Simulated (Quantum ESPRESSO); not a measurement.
# Monolayer T-SnSe2, strain -1 %: surface electronic structure, part 4 of 4

Aim: the bands that angle-resolved photoemission would see on monolayer T-SnSe2, strain -1 %, and the vacuum level. Spin–orbit coupling is left out of the bands unless a step names it.

Quantum ESPRESSO 7.5; DFT, PBEsol, plane waves, ultrasoft GBRV pseudopotentials, scalar-relativistic.

So far, gap on the k-mesh (eV): step 3 (relaxing the atoms) 0.730; step 4 (self-consistent run) 0.722.

### 6. Bands by layer

The bands are solved at chosen points on the fixed potential, and their plane-wave coefficients give each state's share by layer.

bands.in reads:

```
&control
  calculation = 'bands'
  prefix = 'pes'
  outdir = './tmp'
  pseudo_dir = './pp'
  verbosity = 'high'
/
&system
  ibrav = 0
  nat = 3
  ntyp = 2
  ecutwfc = 40.0
  ecutrho = 200.0
  occupations = 'smearing'
  nbnd = 21
  smearing = 'fd'
  degauss = 0.00147
/
&electrons
  conv_thr = 1.8e-08
  mixing_beta = 0.3
  electron_maxstep = 120
  mixing_mode = 'local-TF'
  diago_full_acc = .true.
/
ATOMIC_SPECIES
Se 78.9710 se_pbesol_v1.uspp.F.UPF
Sn 118.7100 sn_pbesol_v1.4.uspp.F.UPF
CELL_PARAMETERS angstrom
 3.772890090 0.000000000 0.000000000
 -1.886445040 3.267417140 0.000000000
 0.000000000 0.000000000 18.055727680
ATOMIC_POSITIONS crystal
Se 0.333333330 0.666666670 0.588133170
Sn 0.000000000 0.000000000 0.500000000
Se 0.666666670 0.333333330 0.411866830
K_POINTS crystal
48
 0.33333333 0.33333333 0.00000000 1
 0.31666667 0.31666667 0.00000000 1
 0.30000000 0.30000000 0.00000000 1
 0.28333333 0.28333333 0.00000000 1
 0.26666667 0.26666667 0.00000000 1
 0.25000000 0.25000000 0.00000000 1
 ! [... 40 more points ...]
 0.36666667 0.26666667 0.00000000 1
 0.35000000 0.30000000 0.00000000 1
```

On the command line:

```console
OMP_NUM_THREADS=1 mpirun -n 4 pw.x -nk 4 -in bands.in > bands.out
```

What it wrote:

```text
[banner, memory and clock lines left out]
Program PWSCF v.7.5 starts

          URL

     Atomic positions and unit cell read from directory:
     ./tmp/pes.save/

     Message from routine setup:
     using ibrav=0 with symmetry is DISCOURAGED, use correct ibrav instead

     G-vector sticks info

     bravais-lattice index     =            0
     lattice parameter (alat)  =       7.1297  a.u.
     unit-cell volume          =    1502.0706 (a.u.)^3
     number of atoms/cell      =            3
     number of atomic types    =            2
     number of electrons       =        26.00
     number of Kohn-Sham states=           21
     kinetic-energy cutoff     =      40.0000  Ry
     charge density cutoff     =     200.0000  Ry
     Exchange-correlation= SLA  PW   PSX  PSC
                           (   1   4  10   8   0   0   0)

     celldm(1)=   7.129729  celldm(2)=   0.000000  celldm(3)=   0.000000
     celldm(4)=   0.000000  celldm(5)=   0.000000  celldm(6)=   0.000000

     crystal axes: (cart. coord. in units of alat)
               a(1) = (   1.000000   0.000000   0.000000 )
               a(2) = (  -0.500000   0.866025   0.000000 )
               a(3) = (   0.000000   0.000000   4.785649 )

     reciprocal axes: (cart. coord. in units 2 pi/alat)
               b(1) = (  1.000000  0.577351 -0.000000 )
               b(2) = (  0.000000  1.154701  0.000000 )
               b(3) = (  0.000000 -0.000000  0.208958 )

     PseudoPot. # 1 for Se read from file:
     ./pp/se_pbesol_v1.uspp.F.UPF
     Pseudo is Ultrasoft + core correction, Zval =  6.0
     Generated by new atomic code, or converted to UPF format
     Using radial grid of  877 points,  6 beta functions with:
                l(1) =   0
                l(2) =   0
                l(3) =   1
                l(4) =   1
                l(5) =   2
                l(6) =   2
     Q(r) pseudized with  8 coefficients,  rinner =    1.300   1.300   1.300
                                                       1.300   1.300

     PseudoPot. # 2 for Sn read from file:
     ./pp/sn_pbesol_v1.4.uspp.F.UPF
     Pseudo is Ultrasoft + core correction, Zval = 14.0
     Generated by new atomic code, or converted to UPF format
     Using radial grid of  891 points,  6 beta functions with:
                l(1) =   0
                l(2) =   0
                l(3) =   1
                l(4) =   1
                l(5) =   2
                l(6) =   2
     Q(r) pseudized with  8 coefficients,  rinner =    1.350   1.350   1.350
                                                       1.350   1.350

     atomic species   valence    mass     pseudopotential
     Se                6.00    78.97100     Se( 1.00)
     Sn               14.00   118.71000     Sn( 1.00)

     12 Sym. Ops., with inversion, found

                                    s                        frac. trans.

      isym =  1     identity

 cryst.   s( 1) = (     1          0          0      )
                  (     0          1          0      )
                  (     0          0          1      )

 cart.    s( 1) = (  1.0000000  0.0000000  0.0000000 )
                  (  0.0000000  1.0000000  0.0000000 )
                  (  0.0000000  0.0000000  1.0000000 )

      isym =  2     180 deg rotation - cart. axis [1,0,0]

 cryst.   s( 2) = (     1          0          0      )
                  (    -1         -1          0      )
                  (     0          0         -1      )

 cart.    s( 2) = (  1.0000000 -0.0000000  0.0000000 )
                  (  0.0000000 -1.0000000  0.0000000 )
                  (  0.0000000  0.0000000 -1.0000000 )

      isym =  3     120 deg rotation - cryst. axis [0,0,1]

 cryst.   s( 3) = (     0          1          0      )
                  (    -1         -1          0      )
                  (     0          0          1      )

 cart.    s( 3) = ( -0.5000000 -0.8660258  0.0000000 )
                  (  0.8660250 -0.5000000  0.0000000 )
                  (  0.0000000  0.0000000  1.0000000 )

      isym =  4     120 deg rotation - cryst. axis [0,0,-1]

 cryst.   s( 4) = (    -1         -1          0      )
                  (     1          0          0      )
                  (     0          0          1      )

 cart.    s( 4) = ( -0.5000000  0.8660258  0.0000000 )
                  ( -0.8660250 -0.5000000  0.0000000 )
                  (  0.0000000  0.0000000  1.0000000 )

      isym =  5     180 deg rotation - cryst. axis [0,1,0]

 cryst.   s( 5) = (    -1         -1          0      )
[...]
cart.    s( 5) = ( -0.5000000 -0.8660258  0.0000000 )
[...]
isym =  6     180 deg rotation - cryst. axis [1,1,0]

 cryst.   s( 6) = (     0          1          0      )
[...]
cart.    s( 6) = ( -0.5000000  0.8660258  0.0000000 )
[...]
isym =  7     inversion

 cryst.   s( 7) = (    -1          0          0      )
[...]
cart.    s( 7) = ( -1.0000000 -0.0000000  0.0000000 )
[...]
isym =  8     inv. 180 deg rotation - cart. axis [1,0,0]

 cryst.   s( 8) = (    -1          0          0      )
[...]
cart.    s( 8) = ( -1.0000000  0.0000000  0.0000000 )
[...]
isym =  9     inv. 120 deg rotation - cryst. axis [0,0,1]

 cryst.   s( 9) = (     0         -1          0      )
[...]
cart.    s( 9) = (  0.5000000  0.8660258  0.0000000 )
[...]
isym = 10     inv. 120 deg rotation - cryst. axis [0,0,-1]

 cryst.   s(10) = (     1          1          0      )
[...]
cart.    s(10) = (  0.5000000 -0.8660258  0.0000000 )
[...]
isym = 11     inv. 180 deg rotation - cryst. axis [0,1,0]

 cryst.   s(11) = (     1          1          0      )
                  (     0         -1          0      )
                  (     0          0          1      )

 cart.    s(11) = (  0.5000000  0.8660258  0.0000000 )
                  (  0.8660250 -0.5000000  0.0000000 )
                  (  0.0000000  0.0000000  1.0000000 )

      isym = 12     inv. 180 deg rotation - cryst. axis [1,1,0]

 cryst.   s(12) = (     0         -1          0      )
                  (    -1          0          0      )
                  (     0          0          1      )

 cart.    s(12) = (  0.5000000 -0.8660258  0.0000000 )
                  ( -0.8660250 -0.5000000  0.0000000 )
                  (  0.0000000  0.0000000  1.0000000 )

   Cartesian axes

     site n.     atom                  positions (alat units)
         1        Se     tau(   1) = (  -0.0000000   0.5773500   2.8145989  )
[...]
k(   10) = (   0.1833333   0.3175428   0.0000000), wk =   0.0416667
        k(   11) = (   0.1666667   0.2886753   0.0000000), wk =   0.0416667
        k(   12) = (   0.1500000   0.2598077   0.0000000), wk =   0.0416667
        k(   13) = (   0.1333333   0.2309402   0.0000000), wk =   0.0416667
        k(   14) = (   0.1166667   0.2020727   0.0000000), wk =   0.0416667
        k(   15) = (   0.1000000   0.1732052   0.0000000), wk =   0.0416667
        k(   16) = (   0.0833333   0.1443376   0.0000000), wk =   0.0416667
[...]
cryst. coord.
[...]
k(   41) = (   0.4666667   0.0666667   0.0000000), wk =   0.0416667
        k(   42) = (   0.4500000   0.1000000   0.0000000), wk =   0.0416667
        k(   43) = (   0.4333333   0.1333333   0.0000000), wk =   0.0416667
        k(   44) = (   0.4166667   0.1666667   0.0000000), wk =   0.0416667
        k(   45) = (   0.4000000   0.2000000   0.0000000), wk =   0.0416667
        k(   46) = (   0.3833333   0.2333333   0.0000000), wk =   0.0416667
        k(   47) = (   0.3666667   0.2666667   0.0000000), wk =   0.0416667
        k(   48) = (   0.3500000   0.3000000   0.0000000), wk =   0.0416667

     Dense  grid:    71643 G-vectors     FFT dimensions: (  36,  36, 160)

     Smooth grid:    51335 G-vectors     FFT dimensions: (  30,  30, 144)

     Dynamical RAM for                 wfc:       2.06 MB

     Dynamical RAM for     wfc (w. buffer):       2.06 MB

     Dynamical RAM for           str. fact:       2.19 MB

     Dynamical RAM for           local pot:       0.00 MB

     Dynamical RAM for          nlocal pot:       5.29 MB

     Dynamical RAM for                qrad:       2.27 MB

     Dynamical RAM for          rho,v,vnew:       8.03 MB

     Dynamical RAM for           G-vectors:       4.49 MB

     Dynamical RAM for          h,s,v(r/c):       0.08 MB

     Dynamical RAM for          <psi|beta>:       0.02 MB

     Dynamical RAM for                 psi:       4.11 MB

     Dynamical RAM for                hpsi:       4.11 MB

     Dynamical RAM for                spsi:       4.11 MB

     Dynamical RAM for      wfcinit/wfcrot:       4.12 MB

     Dynamical RAM for           addusdens:      52.20 MB

     The potential is recalculated from file :
     ./tmp/pes.save/charge-density

     negative rho (up, down):  3.400E-04 0.000E+00
     Starting wfcs are   17 randomized atomic wfcs +    4 random wfcs

     Band Structure Calculation
     Davidson diagonalization with overlap

     Computing kpt #:     1  of    12 on this pool

     Computing kpt #:     2  of    12 on this pool

     Computing kpt #:     3  of    12 on this pool

     Computing kpt #:     4  of    12 on this pool

     Computing kpt #:     5  of    12 on this pool

     Computing kpt #:     6  of    12 on this pool

     Computing kpt #:     7  of    12 on this pool

     Computing kpt #:     8  of    12 on this pool

     Computing kpt #:     9  of    12 on this pool

     Computing kpt #:    10  of    12 on this pool

     Computing kpt #:    11  of    12 on this pool

     Computing kpt #:    12  of    12 on this pool

     ethr =  6.92E-11,  avg # of iterations = 71.1

     End of band structure calculation

          k = 0.3333 0.5774 0.0000 (  6453 PWs)   bands (ev):

   -22.7674 -22.7674 -22.6970 -22.6970 -22.6713 -13.3645 -13.3645  -8.9223
    -5.4831  -5.4831  -5.1147  -2.6039  -2.6039   0.1766   3.5558   3.5558
     5.0396   6.5628   7.1485   7.1485   7.2176

          k = 0.3167 0.5485 0.0000 (  6467 PWs)   bands (ev):

   -22.7726 -22.7620 -22.7000 -22.6943 -22.6711 -13.4251 -13.3187  -8.9124
    -5.5335  -5.4717  -5.0340  -2.6850  -2.5245   0.1811   3.4659   3.6377
     5.0190   6.4638   6.9594   7.1773   7.2514

          k = 0.3000 0.5196 0.0000 (  6461 PWs)   bands (ev):

   -22.7772 -22.7570 -22.7027 -22.6925 -22.6706 -13.5070 -13.2832  -8.8789
    -5.6230  -5.4247  -4.8668  -2.7743  -2.4409   0.1983   3.3578   3.7242
     4.9676   6.2944   6.6948   7.0246   7.2560

          k = 0.2833 0.4907 0.0000 (  6449 PWs)   bands (ev):

   -22.7809 -22.7524 -22.7051 -22.6916 -22.6700 -13.6096 -13.2606  -8.8184
    -5.6903  -5.3501  -4.6699  -2.8624  -2.3602   0.2302   3.2480   3.8047
     4.8913   6.1253   6.4026   6.7902   7.2046

          k = 0.2667 0.4619 0.0000 (  6443 PWs)   bands (ev):

   -22.7836 -22.7483 -22.7071 -22.6916 -22.6694 -13.7307 -13.2530  -8.7299
    -5.7178  -5.2565  -4.4588  -2.9385  -2.2886   0.2751   3.1517   3.8677
     4.7920   5.9758   6.1088   6.5427   7.0526

          k = 0.2500 0.4330 0.0000 (  6423 PWs)   bands (ev):

   -22.7853 -22.7447 -22.7087 -22.6920 -22.6693 -13.8666 -13.2613  -8.6154
    -5.6993  -5.1523  -4.2399  -2.9907  -2.2313   0.3295   3.0798   3.9018
     4.6732   5.8302   5.8513   6.3107   6.8139

          k = 0.2333 0.4041 0.0000 (  6425 PWs)   bands (ev):

   -22.7859 -22.7418 -22.7099 -22.6928 -22.6698 -14.0131 -13.2855  -8.4794
    -5.6322  -5.0448  -4.0180  -3.0082  -2.1917   0.3899   3.0384   3.8967
     4.5399   5.5782   5.7471   6.1113   6.5456

          k = 0.2167 0.3753 0.0000 (  6409 PWs)   bands (ev):

   -22.7854 -22.7394 -22.7105 -22.6937 -22.6711 -14.1658 -13.3244  -8.3281
    -5.5165  -4.9384  -3.7973  -2.9830  -2.1712   0.4530   3.0278   3.8464
     4.3980   5.3616   5.6390   5.9700   6.2791

          k = 0.2000 0.3464 0.0000 (  6395 PWs)   bands (ev):

[...]
4.2549   5.1855   5.4934   5.9170   6.0286

          k = 0.1833 0.3175 0.0000 (  6395 PWs)   bands (ev):

[...]
4.1216   5.0492   5.3148   5.8044   5.9418

          k = 0.1667 0.2887 0.0000 (  6403 PWs)   bands (ev):

[...]
4.0128   4.9410   5.1238   5.6201   6.0082

          k = 0.1500 0.2598 0.0000 (  6381 PWs)   bands (ev):

[...]
3.9405   4.8349   4.9322   5.4981   5.9872

          k = 0.1333 0.2309 0.0000 (  6399 PWs)   bands (ev):

[...]
3.8973   4.7021   4.7465   5.4609   5.8316

          k = 0.1167 0.2021 0.0000 (  6411 PWs)   bands (ev):

[...]
3.8495   4.5413   4.5708   5.5081   5.6592

          k = 0.1000 0.1732 0.0000 (  6407 PWs)   bands (ev):

[...]
3.7538   4.3855   4.4078   5.4892   5.6206

          k = 0.0833 0.1443 0.0000 (  6407 PWs)   bands (ev):

[...]
3.5932   4.2600   4.2690   5.3289   5.7775

[...]
k = 0.4667 0.3464 0.0000 (  6424 PWs)   bands (ev):

[...]
3.9350   4.0221   6.9821   7.0653   7.3642

          k = 0.4500 0.3753 0.0000 (  6414 PWs)   bands (ev):

[...]
3.8695   4.0958   7.0305   7.1112   7.4767

          k = 0.4333 0.4041 0.0000 (  6426 PWs)   bands (ev):

[...]
3.8706   4.3220   7.0940   7.1636   7.5467

          k = 0.4167 0.4330 0.0000 (  6430 PWs)   bands (ev):

[...]
4.0857   4.6255   7.1647   7.2151   7.4492

          k = 0.4000 0.4619 0.0000 (  6443 PWs)   bands (ev):

   -22.7903 -22.7437 -22.7117 -22.6843 -22.6698 -13.5900 -13.2957  -8.8533
    -5.9314  -5.0748  -4.5006  -2.6977  -2.4393   0.0607   3.4921   3.5535
     4.3822   5.0050   7.2088   7.2515   7.3282

          k = 0.3833 0.4907 0.0000 (  6451 PWs)   bands (ev):

   -22.7846 -22.7495 -22.7080 -22.6874 -22.6703 -13.5334 -13.2936  -8.8742
    -5.8120  -5.2478  -4.6779  -2.7293  -2.4561   0.1380   3.4479   3.6149
     4.6755   5.4503   7.1317   7.2504   7.3299

          k = 0.3667 0.5196 0.0000 (  6463 PWs)   bands (ev):

   -22.7788 -22.7556 -22.7041 -22.6906 -22.6708 -13.4751 -13.3019  -8.8963
    -5.6818  -5.3744  -4.8654  -2.7165  -2.4880   0.1709   3.4499   3.6341
     4.8940   5.9329   7.0828   7.1945   7.3424

          k = 0.3500 0.5485 0.0000 (  6449 PWs)   bands (ev):

   -22.7730 -22.7616 -22.7004 -22.6938 -22.6712 -13.4177 -13.3243  -8.9146
    -5.5545  -5.4523  -5.0333  -2.6711  -2.5372   0.1777   3.4895   3.6142
     5.0092   6.3753   7.1161   7.1168   7.2987

     XML data file, pseudopotentials, collected wavefunctions

                                        0.00s GPU  (     856 calls)
```

Wall time 48 s (4 MPI ranks of Arm Neoverse V1, shared host); 3.2 min of CPU time.

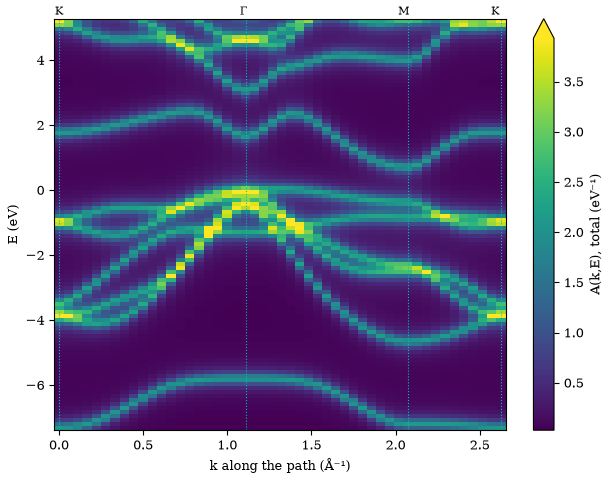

A(k,E), total over k along the path and E. Zero: valence-band maximum.

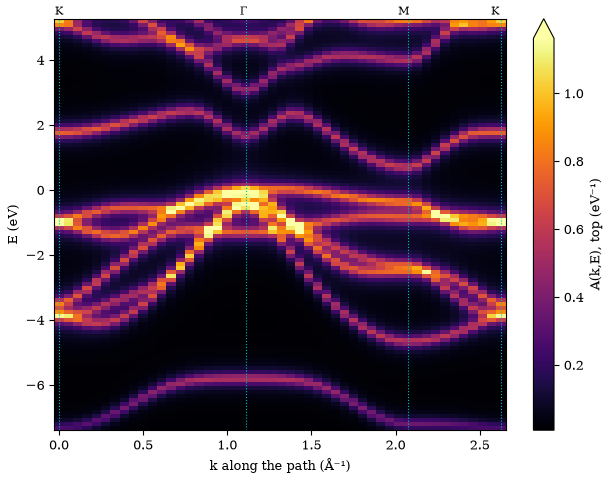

A(k,E), top over k along the path and E. Zero: valence-band maximum.

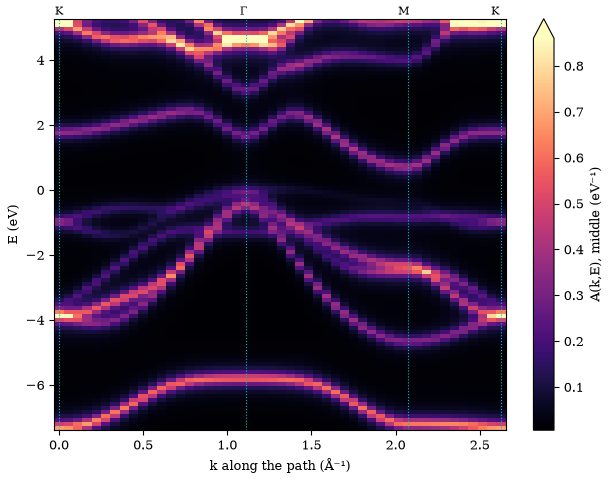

A(k,E), middle over k along the path and E. Zero: valence-band maximum.

Peaks of A(k,E) at the labelled points: for each region the eleven nearest the zero at most, each over 6 % of that point's highest, and the highest may be left out; weight and spread sum the levels within three half widths or 0.3 eV, so near peaks share levels. Peaks of the spectral function, the first 40 of 60 rows:

| point | weight on | E (eV) | A (1/eV) | weight near the peak | rms spread of levels (eV) |
| --- | --- | --- | --- | --- | --- |
| K | total | -7.31 | 2.137 | 1 | 0 |
| K | total | -3.87 | 4.565 | 3 | 0.174 |
| K | total | -3.51 | 2.763 | 3 | 0.174 |
| K | total | -0.99 | 4.272 | 2 | 0 |
| K | total | 1.79 | 2.148 | 1 | 0 |
| K | total | 5.17 | 4.252 | 2 | 0 |
| K | top | -3.87 | 1.165 | 0.822 | 0.18 |
| K | top | -3.51 | 0.842 | 0.822 | 0.18 |
| K | top | -0.99 | 1.436 | 0.673 | 0 |
| K | top | 1.79 | 0.757 | 0.353 | 0 |
| K | top | 5.17 | 1.106 | 0.52 | 0 |
| K | middle | -7.31 | 0.699 | 0.328 | 0 |
| K | middle | -3.87 | 0.933 | 0.465 | 0.093 |
| K | middle | -0.99 | 0.382 | 0.178 | 0 |
| K | middle | 1.79 | 0.356 | 0.166 | 0 |
| K | middle | 5.17 | 1.175 | 0.553 | 0 |
| Γ | total | -5.81 | 2.134 | 1 | 0 |
| Γ | total | -1.31 | 2.319 | 1 | 0 |
| Γ | total | -0.47 | 4.839 | 4 | 0.204 |
| Γ | total | -0.07 | 4.813 | 4 | 0.204 |
| Γ | total | 1.69 | 2.218 | 1 | 0 |
| Γ | total | 3.09 | 2.219 | 1 | 0 |
| Γ | total | 4.65 | 4.386 | 2 | 0 |
| Γ | top | -5.81 | 0.578 | 0.271 | 0 |
| Γ | top | -1.31 | 0.722 | 0.311 | 0 |
| Γ | top | -0.47 | 1.499 | 1.303 | 0.204 |
| Γ | top | -0.07 | 1.639 | 1.303 | 0.204 |
| Γ | top | 1.69 | 0.515 | 0.23 | 0 |
| Γ | top | 3.09 | 0.485 | 0.218 | 0 |
| Γ | top | 4.65 | 0.744 | 0.332 | 0 |
| Γ | middle | -5.81 | 0.596 | 0.28 | 0 |
| Γ | middle | -1.31 | 0.182 | 0.077 | 0 |
| Γ | middle | -0.47 | 0.447 | 0.303 | 0.196 |
| Γ | middle | -0.07 | 0.288 | 0.303 | 0.196 |
| Γ | middle | 1.69 | 0.312 | 0.142 | 0 |
| Γ | middle | 3.09 | 0.279 | 0.123 | 0 |
| Γ | middle | 4.65 | 1.448 | 0.681 | 0 |
| M | total | -7.19 | 2.13 | 1 | 0 |
| M | total | -4.67 | 2.157 | 1 | 0 |
| M | total | -2.45 | 3.113 | 2 | 0.094 |

States with weight above 0.08 nearest the zero at K of the zone, within the window kept, -7.3 to 5.3 eV (levels that the program groups as degenerate share a row):

| E (eV) | weight, total | weight, top | weight, middle |
| --- | --- | --- | --- |
| -7.31 | 1.00 | 0.13 | 0.33 |
| -3.87 | 2.00 | 0.50 | 0.43 |
| -3.50 | 1.00 | 0.32 | 0.03 |
| -0.99 | 2.00 | 0.67 | 0.18 |
| 1.79 | 1.00 | 0.35 | 0.17 |
| 5.17 | 2.00 | 0.52 | 0.55 |

States with weight above 0.08 nearest the zero at Γ of the zone, within the window kept, -7.3 to 5.3 eV (levels that the program groups as degenerate share a row):

| E (eV) | weight, total | weight, top | weight, middle |
| --- | --- | --- | --- |
| -5.81 | 1.00 | 0.27 | 0.28 |
| -1.32 | 1.00 | 0.31 | 0.08 |
| -0.47 | 2.00 | 0.61 | 0.19 |
| -0.06 | 2.00 | 0.69 | 0.11 |
| 1.69 | 1.00 | 0.23 | 0.14 |
| 3.09 | 1.00 | 0.22 | 0.12 |
| 4.64 | 2.00 | 0.33 | 0.68 |

States with weight above 0.08 nearest the zero at M of the zone, within the window kept, -7.3 to 5.3 eV (levels that the program groups as degenerate share a row):

| E (eV) | weight, total | weight, top | weight, middle |
| --- | --- | --- | --- |
| -7.20 | 1.00 | 0.17 | 0.29 |
| -4.67 | 1.00 | 0.27 | 0.15 |
| -2.50 | 1.00 | 0.29 | 0.18 |
| -2.31 | 1.00 | 0.24 | 0.18 |
| -0.86 | 1.00 | 0.32 | 0.10 |
| -0.38 | 1.00 | 0.38 | 0.02 |
| 0.72 | 1.00 | 0.28 | 0.19 |
| 4.02 | 1.00 | 0.26 | 0.10 |
| 5.26 | 1.00 | 0.32 | 0.15 |

### 7. What came out

* ionisation potential: 5.92 eV
* electron affinity (Kohn–Sham): 5.20 eV

What this shows: The valence top of monolayer T-SnSe2, strain -1 % lies 5.92 eV below the vacuum and the lowest empty level 5.20 eV. The gap on the path is indirect, from a point between Γ and M to M. The strain counts from the parent's lattice, not from this functional's own. Spin–orbit coupling is left out, which matters for the heavy atoms here. The affinity uses the Kohn–Sham gap, which is too small, so the true affinity is lower and the true ionisation potential usually higher.

[Logs are printed without paths, hosts, clocks, repeated set-up lines and the standing remarks that a program may print on its own settings, such as how far it seeks lower states.]

[Hosts, paths, dates, database ids (printed as entryN), source tags and the programs' standing remarks are cut or masked in the printed files.]

[Maps of the electrostatic potential energy from the unnamed code leave out the sawtooth potential of an applied field or a dipole correction, so their vacuum need not be flat; work functions include it.]
